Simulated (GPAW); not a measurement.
# TlCl: what the settings do to the optical spectrum

How far do the settings move the optical read-outs of TlCl? The cell comes from an older database entry, whose edges can differ from later determinations, mostly by under a per cent.

Calculated with GPAW 26.7.0; DFT, PBE, plane-wave PAW (GPAW data sets), scalar-relativistic, RPA, optical limit.

The database entry behind the starting cell differs from later determinations by our own check (0.1 to 0.3 % short, probably kX units), so it need not match the best structure at ambient conditions.

## (1) Set-up

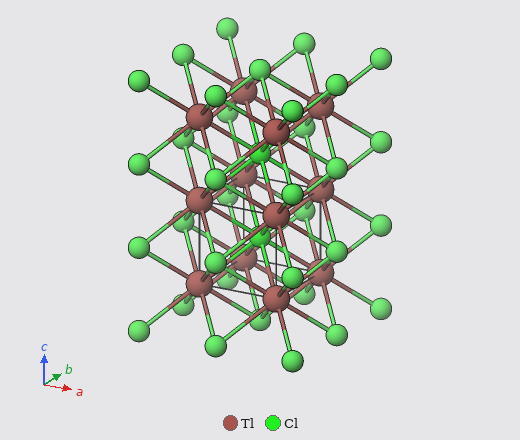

The starting structure, seen from a free direction (thallium brown, chlorine green). 1×1×2 cells are drawn. Some periodic images of atoms are drawn too.

## (2) Ground state

The self-consistent density comes first; it also tells whether there is a gap, which decides the occupations and the need for a Drude term.

This step: DFT, PBE, plane-wave PAW (GPAW data sets), scalar-relativistic, ground state (GPAW 26.7.0).

The input, gs.py:

```python
from ase import Atoms
from ase.dft.bandgap import bandgap
from gpaw import GPAW, PW, FermiDirac

atoms = Atoms(['Tl', 'Cl'],
              cell=[[3.834000000000, 0.000000000000, 0.000000000000],
                    [0.000000000000, 3.834000000000, 0.000000000000],
                    [0.000000000000, 0.000000000000, 3.834000000000]],
              scaled_positions=[[0.000000000000, 0.000000000000, 0.000000000000],
                                [0.500000000000, 0.500000000000, 0.500000000000]],
              pbc=[True, True, True])
atoms.calc = GPAW(mode=PW(500), xc='PBE', kpts={'size': (6, 6, 6), 'gamma': True},
                  occupations=FermiDirac(0.05), maxiter=150, txt='gs.txt')
print('energy (eV)', atoms.get_potential_energy())
print('Fermi level (eV)', atoms.calc.get_fermi_level())
print('valence electrons', atoms.calc.get_number_of_electrons())
print('gap (eV)', bandgap(atoms.calc, output=None)[0])
print('direct gap (eV)', bandgap(atoms.calc, direct=True, output=None)[0])
atoms.calc.write('gs.gpw')
```

Run with:

```console
$ OMP_NUM_THREADS=1 python gs.py
```

Numbers of over 12 decimals in the logs are rounded to 6 here.

Log:

```text
__  _  _
 | _ |_)|_||  |
 |__||  | ||/\| - 26.7.0

Versions:
  Python: 3.12.14
  ASE:    3.29.0
  Numpy:  2.5.5
  Scipy:  1.18.1
  Libxc:  7.0.0

Input parameters:
  mode=PW(ecut=500.0),
  kpts=MonkhorstPack(size=(6, 6, 6), gamma=True),
  maxiter=150,
  occupations=Occupations(name='fermi-dirac', width=0.05, fixmagmom=False),
  xc=XC(name='PBE')

Diagonalizing LCAO Hamiltonian
Converting LCAO to pw mode
   .--------.
[...]
|          2 |        -6.652 |     2.000 |
|          3 |        -6.410 |     2.000 |
[...]
|         11 |        11.051 |     0.000 |
|         12 |        11.051 |     0.000 |

Gap: 2.026 eV
Transition (v -> c):
  (s=0, k=10, n=9, [0.50, 0.00, 0.00]) -> (s=0, k=10, n=10, [0.50, 0.00, 0.00])
No difference between direct/indirect transitions

--- standard output ---
energy (eV) -6.217389
Fermi level (eV) 4.281038
valence electrons 20.0
gap (eV) 2.025673
direct gap (eV) 2.025673
[key lines of the parts left out:]
Converged in 8 steps
Free energy:      -6.217389
dipole moment: (-15.885757, -15.885757, -15.885757)  # |e|*Ang
```

Wall time 4.7 s (1 thread of Arm Neoverse V2, shared host); peak memory 0.14 GiB.

This step gave:

```
energy                 : -6.217 eV
Fermi energy           : 4.281 eV
gap on the k-mesh      : 2.026 eV
direct gap on the mesh : 2.026 eV
electrons              : 20
```

There is a gap, 2.03 eV on this mesh (points off the mesh can give less), so no carriers' term is needed.

## (3) Bands for the response

At the fixed density, many empty bands are solved on the mesh of the response, since the spectrum sums over them.

This step: DFT, PBE, plane-wave PAW (GPAW data sets), scalar-relativistic, bands at fixed density (GPAW 26.7.0).

The input, nscf.py:

```python
from ase.dft.bandgap import bandgap
from gpaw import GPAW, FermiDirac

calc = GPAW('gs.gpw').fixed_density(kpts={'size': (9, 9, 9), 'gamma': True}, nbands=45, convergence={'bands': 39},
                                    occupations=FermiDirac(0.001), txt='nscf.txt')
print('gap (eV)', bandgap(calc, output=None)[0])
print('direct gap (eV)', bandgap(calc, direct=True, output=None)[0])
print('top band over the Fermi level (eV)', min(calc.get_eigenvalues(kpt=k)[38] for k in range(len(calc.get_ibz_k_points()))) - calc.get_fermi_level())
calc.write('full.gpw', mode='all')
```

Run with:

```console
$ OMP_NUM_THREADS=1 python nscf.py
```

Log:

```text
Diagonalizing LCAO Hamiltonian
Converting LCAO to pw mode
convergence criteria:
- Maximum integral of absolute [eigenst]ate change: 4e-08 eV^2 / valence electron
maximum number of iterations: 150

SCF iterations
|iter     |      energy | eigst |  dens |
|iter:   1||             | +3.63 |       |
|iter:   2||             | +2.27 |       |
|iter:   3||             | +1.31 |       |
[...]
|iter:  13||             | -6.66 |       |
|iter:  14||             | -7.15 |       |
|iter:  15||             | -7.59c|       |
SCF steps: 15
  __  _  _
 | _ |_)|_||  |
 |__||  | ||/\| - 26.7.0

Versions:
  Python: 3.12.14
  ASE:    3.29.0
  Numpy:  2.5.5
  Scipy:  1.18.1
  Libxc:  7.0.0

Input parameters:
  mode=PW(ecut=500.0),
  convergence={'bands': 39},
  gpts=array([20, 20, 20]),
  kpts=MonkhorstPack(size=(9, 9, 9), gamma=True),
  maxiter=150,
  nbands=45,
  occupations=Occupations(name='fermi-dirac', width=0.001, fixmagmom=False),
  parallel={},
  xc=XC(name='PBE')

--- standard output ---
gap (eV) 2.320636
direct gap (eV) 2.320636
top band over the Fermi level (eV) 30.169299
```

It took 36 s on 1 thread; peak memory 0.19 GiB.

Numbers from this step:

* gap on the k-mesh: 2.321 eV
* direct gap on the mesh: 2.321 eV

## (4) Dielectric function, RPA

Transitions between filled and empty bands, summed over the zone, give the optical response, so mesh, band count and broadening shape it.

The induced potential is part of this response.

This step: DFT, PBE, plane-wave PAW (GPAW data sets), scalar-relativistic, RPA, optical limit (GPAW 26.7.0).

The input, df.py:

```python
from gpaw.response.df import DielectricFunction

df = DielectricFunction('full.gpw', frequencies={'type': 'nonlinear', 'domega0': 0.03, 'omega2': 8},
                        ecut=60,
                        eta=0.1,
                        nbands=39,
                        txt='df.txt')
for direction in ['x']:
    df.get_dielectric_function(xc='RPA', direction=direction, filename=f'df_{direction}.csv')
```

Run with:

```console
$ OMP_NUM_THREADS=1 python df.py
```

Log:

```text
Using integrator: PointIntegrator
NonLinearFrequencyDescriptor(from 0.000 to 50.231 eV, 466 points)
Nonperiodic BCs:  [False False False]
Using integrator: PointIntegrator
NonLinearFrequencyDescriptor(from 0.000 to 50.231 eV, 466 points)
Nonperiodic BCs:  [False False False]

Calculating chi0 body with:
    Ground state adapter containing:
    Number of spins: 1
    Number of kpoints: 729
    Number of irreducible kpoints: 35
    Number of completely occupied states: 10
    Number of partially occupied states: 10

    Linear response parametrization:
    q_c: [0.0, 0.0, 0.0]
[...]
Calculating chi0 optical extensions with:
    Ground state adapter containing:
    Number of spins: 1
    Number of kpoints: 729
    Number of irreducible kpoints: 35
    Number of completely occupied states: 10
    Number of partially occupied states: 10

    Linear response parametrization:
    Number of frequency points: 466
    Planewave cutoff: 60.0
    Number of bands: 39
    Number of planewaves: 57
    Broadening (eta): 0.1
Integrating chi0 head and wings.

Symmetries of q_c:
    Direct symmetries (Uq -> q): 48
    Indirect symmetries (TUq -> q): 0
In total 48 allowed symmetries.

35 groups of equivalent kpoints. 95.198903% reduction.

Integral kind: spectral function wings
```

Wall time 5.2 s (1 thread); peak memory 0.29 GiB.

Read-outs, printed or worked out from the files:

```
electronic dielectric constant ε∞, mean over x, y and z (by symmetry where fewer were run) : 4.972
main peak of Im epsilon, first axis                                                        : 5.351 eV
centre of weight of the strongest loss peak in the window                                  : 17.98 eV
```

Values under the direct gap are tails of Lorentzian lines. The Im ε, E ∥ x by photon energy; read off at these points:

```tsv
photon energy (eV)	Im ε, E ∥ x
0.0	0
1.0	0.0365
2.0	0.174
3.0	1.06
4.0	4.68
4.4	5.62
5.0	9.77
5.4	10.5
6.0	5.84
7.0	3.19
7.8	3.19
8.0	2.72
9.0	0.996
10.0	1.67
11.0	1.73
12.0	0.813
13.0	1.08
14.0	1.12
15.0	1.12
16.0	0.867
17.0	1.35
18.0	0.492
19.0	0.514
20.0	0.478
21.0	0.504
```

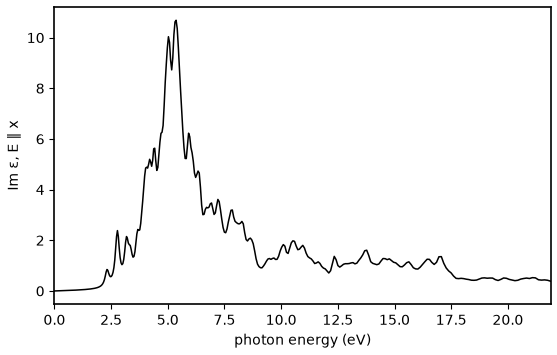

Im ε, E ∥ x, plotted against photon energy.

The most distinct maxima of the Im ε, E ∥ x lie at 2.78, 5.03 and 5.37 eV, the highest at 5.37 eV. 

## (5) ALDA kernel

ALDA on top of RPA lets exchange and correlation respond too.

This step: DFT, PBE, plane-wave PAW (GPAW data sets), scalar-relativistic, linear-response TDDFT with the ALDA kernel, optical limit (GPAW 26.7.0).

Changes to df.py since step 4:

```diff
@@ -8,2 +8,2 @@
 for direction in ['x']:
-    df.get_dielectric_function(xc='RPA', direction=direction, filename=f'df_{direction}.csv')
+    df.get_dielectric_function(xc='ALDA', direction=direction, filename=f'df_{direction}.csv')
```

Run with:

```console
$ OMP_NUM_THREADS=1 python df.py
```

Log:

```text
Using integrator: PointIntegrator
NonLinearFrequencyDescriptor(from 0.000 to 50.231 eV, 466 points)
Nonperiodic BCs:  [False False False]
Using integrator: PointIntegrator
NonLinearFrequencyDescriptor(from 0.000 to 50.231 eV, 466 points)
Nonperiodic BCs:  [False False False]

Calculating chi0 body with:
    Ground state adapter containing:
    Number of spins: 1
    Number of kpoints: 729
    Number of irreducible kpoints: 35
    Number of completely occupied states: 10
    Number of partially occupied states: 10

    Linear response parametrization:
    q_c: [0.0, 0.0, 0.0]
[...]
Calculating chi0 optical extensions with:
    Ground state adapter containing:
    Number of spins: 1
    Number of kpoints: 729
    Number of irreducible kpoints: 35
    Number of completely occupied states: 10
    Number of partially occupied states: 10

    Linear response parametrization:
    Number of frequency points: 466
    Planewave cutoff: 60.0
    Number of bands: 39
    Number of planewaves: 57
    Broadening (eta): 0.1
Integrating chi0 head and wings.

Symmetries of q_c:
    Direct symmetries (Uq -> q): 48
    Indirect symmetries (TUq -> q): 0
In total 48 allowed symmetries.

35 groups of equivalent kpoints. 95.198903% reduction.

Integral kind: spectral function wings
```

Elapsed: 6.8 s, on 1 thread; peak memory 0.77 GiB.

Read-outs, printed or worked out from the files:

- electronic dielectric constant ε∞, mean over x, y and z (by symmetry where fewer were run): 5.182
- main peak of Im epsilon, first axis: 5.340 eV

The runs together. The Im ε by photon energy; read off at these points:

```tsv
photon energy (eV)	base run	ALDA kernel
0.0	0	0
1.0	0.0365	0.0384
2.0	0.174	0.182
3.0	1.06	1.11
4.0	4.68	5.06
4.4	5.62	5.98
5.0	9.77	10.6
5.3	10.4	10.9
5.4	10.5	10.7
6.0	5.84	5.97
7.0	3.19	3.28
7.8	3.19	3.39
8.0	2.72	2.86
9.0	0.996	1.02
10.0	1.67	2.21
11.0	1.73	1.65
12.0	0.813	0.768
13.0	1.08	1.19
14.0	1.12	1.17
15.0	1.12	1.18
16.0	0.867	0.934
17.0	1.35	1.38
18.0	0.492	0.518
19.0	0.514	0.560
20.0	0.478	0.526
21.0	0.504	0.499
```

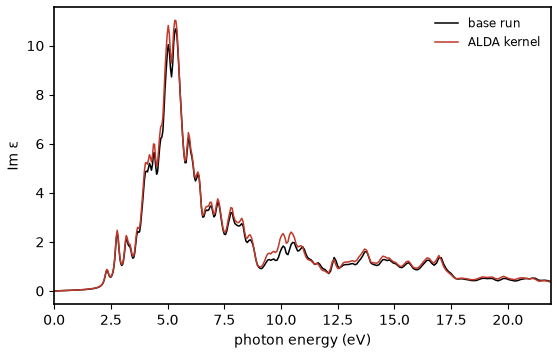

Im ε against photon energy.

ε∞ goes from 4.97 to 5.18 and the main peak goes from 5.35 to 5.34 eV, at about the same cost with the bands' step included (this step alone took 6.8 s, against 5.2 s).

## (6) Outcome

- electronic dielectric constant ε∞, mean over x, y and z (by symmetry where fewer were run) (RPA): 4.97
- main peak of Im epsilon, first axis: 5.35 eV
- centre of weight of the strongest loss peak in the window, first axis: 18.0 eV

In words: ε∞ moves in “ALDA kernel” (+4 %). On the mesh the gap is 2.32 eV and the least direct gap 2.32 eV. In the base spectrum excitons and phonon-assisted transitions are missing; PBE gaps are as a rule too small, which pulls the onset down and ε∞ up, while the missing spin-orbit coupling works the other way with such heavy atoms. Spin-orbit coupling is left out although heavy atoms are present. The sum runs over mesh points, so small or evenly spaced maxima can still be ripples of the mesh.

[Machine, clock and banner lines and Python warnings are left out of the logs.]

[Logs are printed without paths, hosts, clocks, repeated set-up lines and the standing remarks that a program may print on its own settings, such as how far it seeks lower states.]

[Hosts, paths, dates, database ids (printed as entryN), source tags and the programs' standing remarks are cut or masked in the printed files.]
